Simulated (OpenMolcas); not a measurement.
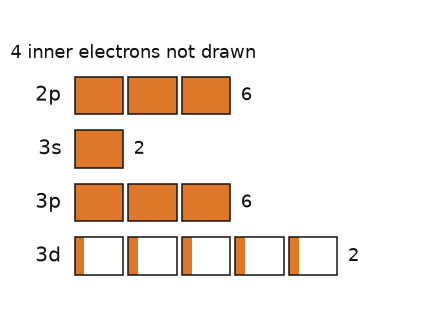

*The outer shells of the leading configuration of the lowest level: a box for each of the 2l + 1 orbitals, shaded by the share of the shell that is filled, with the electron count at the right.*

# Multiconfigurational calculation for Cr⁴⁺

- system: Cr⁴⁺, among 3 point charges of −1 e at 1.82 Å, trigonal planar (D3h), whose field is part of the energies.
- method: state-averaged SS-CASPT2, IPEA shift 0.25, imaginary shift 0.1 hartree, closed shells 3s 3p correlated, active space 2 electrons in the shell 3d, basis ANO-RCC-VTZP, DKH2 scalar Hamiltonian, spin-orbit coupling by RASSI with atomic mean-field integrals (OpenMolcas)

## Input file
```
&GATEWAY
Coord
1

Cr 0.0 0.0 0.0
Basis=ANO-RCC-VTZP
Group=NoSym
NoMove
AngMom=0.0 0.0 0.0
AMFI
XField
3 Angstrom 0
1.820000 0.000000 0.000000 -1.000000
-0.910000 1.576166 0.000000 -1.000000
-0.910000 -1.576166 0.000000 -1.000000
&SEWARD
&RASSCF
FileOrb=start.orb
Symmetry=1
Spin=3
nActEl=2 0 0
Inactive=9
Ras2=5
CIRoot=10 10 1
SDav=10
CIMx=300
Iter=120 100
PrWF=0.3
OrbListing=Nothing
MaxOrb=0
>>> COPY $Project.JobIph JOB001
&RASSCF
FileOrb=start.orb
Symmetry=1
Spin=1
nActEl=2 0 0
Inactive=9
Ras2=5
CIRoot=15 15 1
SDav=15
CIMx=300
Iter=120 100
PrWF=0.3
OrbListing=Nothing
MaxOrb=0
>>> COPY $Project.JobIph JOB002
&RASSI
NrOfJobIphs=2 10 15
1 2 3 4 5 6 7 8 9 10
1 2 3 4 5 6 7 8 9 10 11 12 13 14 15
IphNames
JOB001
JOB002
EJob
SpinOrbit
DIPRint=1.0
SOCoupling=1000.0
Subsets=2
Property=9
'ANGMOM' 1 'ANGMOM' 2 'ANGMOM' 3 'MLTPL  1' 1 'MLTPL  1' 2 'MLTPL  1' 3
'AMFI' 1 'AMFI' 2 'AMFI' 3
SOProperty=3
'ANGMOM' 1 'ANGMOM' 2 'ANGMOM' 3
>>> COPY JOB001 $Project.JobIph
&CASPT2
Multistate=10 1 2 3 4 5 6 7 8 9 10
NoMult
Frozen=5
IPEA=0.25
Imaginary=0.1
MaxIter=60
WThr=0.0 0.3 0.05
PrWF=0.5
NoMix
>>> COPY JOB002 $Project.JobIph
&CASPT2
Multistate=15 1 2 3 4 5 6 7 8 9 10 11 12 13 14 15
NoMult
Frozen=5
IPEA=0.25
Imaginary=0.1
MaxIter=60
WThr=0.0 0.3 0.05
PrWF=0.5
NoMix
```

The file start.orb holds starting orbitals from an earlier step. A driver script formed the levels outside the program, from RASSI's spin-orbit matrix and the CASPT2 energies (for multi-state variants, the effective Hamiltonian), averaged over the components of each term or state. The log and the time are those of the CASPT2 step.

Run as:
```bash
OMP_NUM_THREADS=1 MOLCAS_MEM=1689 MOLCAS_PROJECT=a pymolcas a.inp > a.log  # once for each step of the input, in one work folder
```

## The program's output (extracts)
```
--- CASPT2 ---
Orbital specifications:
      -----------------------

      Symmetry species                           1
                                                 a
      Frozen orbitals                            5
      Inactive orbitals                          4
      Active orbitals                            5
      Secondary orbitals                        45
      Deleted orbitals                           0
      Number of basis functions                 59
Type of calculation                        SS-CASPT2
      Fock operator                              state-specific
      IPEA shift                                 0.25
      Real shift                                 0.00
      Imaginary shift                            0.10
      The input orbitals will be transformed to quasi-canonical
Reference energy:       -1049.5045002494
      E2 (Non-variational):      -0.3001166239
      Shift correction:          -0.0000619794
      E2 (Variational):          -0.3001786033
      Total energy:           -1049.8046788527
      Residual norm:              0.0000001141
      Reference weight:           0.96174
      Contributions to the CASPT2 correlation energy
      Active & Virtual Only:         -0.0056125762
      One Inactive Excited:          -0.1100529771
      Two Inactive Excited:          -0.1844510706
Reference energy:       -1049.5011226396
      E2 (Non-variational):      -0.3020804353
      Shift correction:          -0.0000638561
      E2 (Variational):          -0.3021442914
      Total energy:           -1049.8032669310
      Residual norm:              0.0000002210
      Reference weight:           0.96114
      Contributions to the CASPT2 correlation energy
      Active & Virtual Only:         -0.0057725612
      One Inactive Excited:          -0.1112301367
      Two Inactive Excited:          -0.1850777373
::    CASPT2 Root  1     Total energy:  -1049.80467885
::    CASPT2 Root  2     Total energy:  -1049.80326693
::    CASPT2 Root  3     Total energy:  -1049.80326696
::    CASPT2 Root  4     Total energy:  -1049.79190357
::    CASPT2 Root  5     Total energy:  -1049.79189550
::    CASPT2 Root  6     Total energy:  -1049.79310187
::    CASPT2 Root  7     Total energy:  -1049.79308285
::    CASPT2 Root  8     Total energy:  -1049.73219194
::    CASPT2 Root  9     Total energy:  -1049.73219192
::    CASPT2 Root 10     Total energy:  -1049.70273474
--- CASPT2 ---
Orbital specifications:
      -----------------------

      Symmetry species                           1
                                                 a
      Frozen orbitals                            5
      Inactive orbitals                          4
      Active orbitals                            5
      Secondary orbitals                        45
      Deleted orbitals                           0
      Number of basis functions                 59
Type of calculation                        SS-CASPT2
      Fock operator                              state-specific
      IPEA shift                                 0.25
      Real shift                                 0.00
      Imaginary shift                            0.10
      The input orbitals will be transformed to quasi-canonical
Reference energy:       -1049.4298544595
      E2 (Non-variational):      -0.3152980787
      Shift correction:          -0.0000722227
      E2 (Variational):          -0.3153703014
      Total energy:           -1049.7452247609
      Residual norm:              0.0000001778
      Reference weight:           0.95820
      Contributions to the CASPT2 correlation energy
      Active & Virtual Only:         -0.0136044461
      One Inactive Excited:          -0.1091205062
      Two Inactive Excited:          -0.1925731265
Reference energy:       -1049.4298544587
      E2 (Non-variational):      -0.3151550157
      Shift correction:          -0.0000720174
      E2 (Variational):          -0.3152270331
      Total energy:           -1049.7450814918
      Residual norm:              0.0000001713
      Reference weight:           0.95825
      Contributions to the CASPT2 correlation energy
      Active & Virtual Only:         -0.0135379365
      One Inactive Excited:          -0.1089272167
      Two Inactive Excited:          -0.1926898625
::    CASPT2 Root  1     Total energy:  -1049.74522476
::    CASPT2 Root  2     Total energy:  -1049.74508149
::    CASPT2 Root  3     Total energy:  -1049.74036861
::    CASPT2 Root  4     Total energy:  -1049.74036863
::    CASPT2 Root  5     Total energy:  -1049.73614194
::    CASPT2 Root  6     Total energy:  -1049.71283524
::    CASPT2 Root  7     Total energy:  -1049.70915826
::    CASPT2 Root  8     Total energy:  -1049.70915825
::    CASPT2 Root  9     Total energy:  -1049.70368638
::    CASPT2 Root 10     Total energy:  -1049.70386371
::    CASPT2 Root 11     Total energy:  -1049.69280008
::    CASPT2 Root 12     Total energy:  -1049.69278169
::    CASPT2 Root 13     Total energy:  -1049.66826769
::    CASPT2 Root 14     Total energy:  -1049.66828303
::    CASPT2 Root 15     Total energy:  -1049.55857266
```

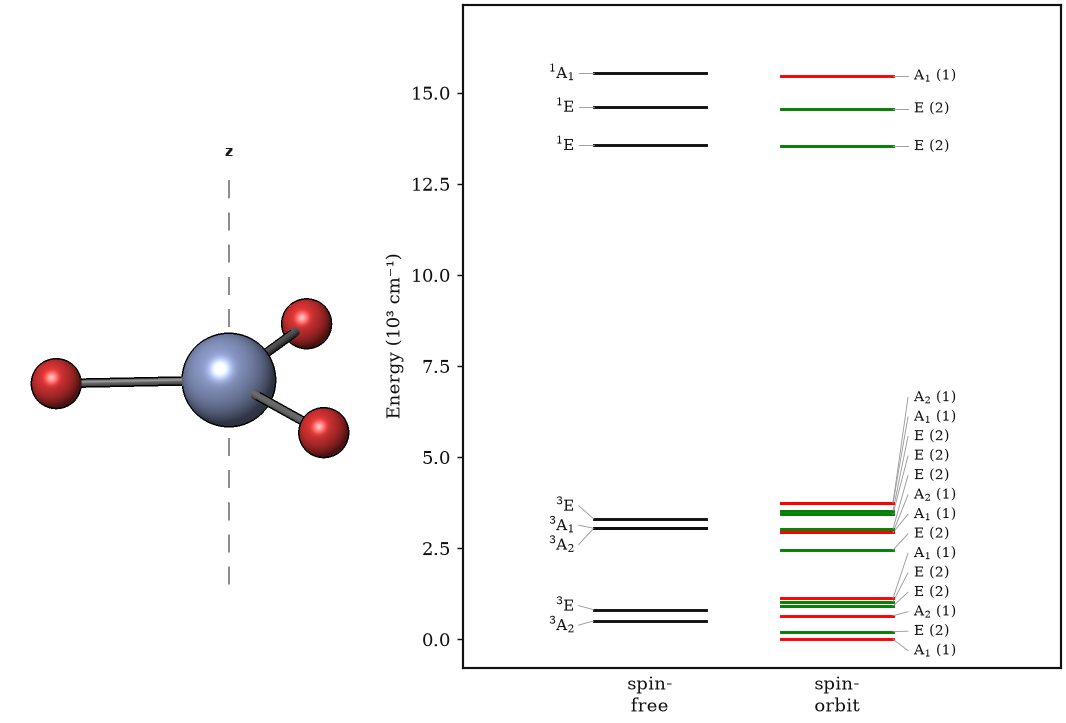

*Cr⁴⁺ (3d²) among 3 point charges of −1 e at 1.82 Å, arranged as: trigonal planar (D3h), with its levels. Labels give the representation in O, Td, D4 or D3 as the site allows (double group for half-integer spin) where it could be assigned and, in brackets, the degeneracy; spin-free states, where drawn, share the zero of the spin-orbit levels.*

The ground level is A₁, non-degenerate, 100 % from states of spin multiplicity 3. The next level lies at 210 cm⁻¹ (E). The lowest spin-free state is ³A₂, from the free-ion F term; of the same spin there follow at 310 cm⁻¹ (³E), 2,540 cm⁻¹ (³A₂) and 2,550 cm⁻¹ (³A₁) above it.

## Key numbers

- outcome: converged
- energy of the lowest spin-free term: −1049.80468 hartree
- energy of the lowest spin-orbit level: −1049.80697 hartree
- CASPT2 correlation energy: −0.3002 hartree
- largest spread among components of a term: 38.9 cm⁻¹
- lowest reference weight: 0.953
- hardware: 1 thread of Arm Neoverse V1, 24 GiB of memory available, shared host
- wall time: 5.9 s

## Notes

Limits: point charges lack covalency, field too small at true ligand charges.
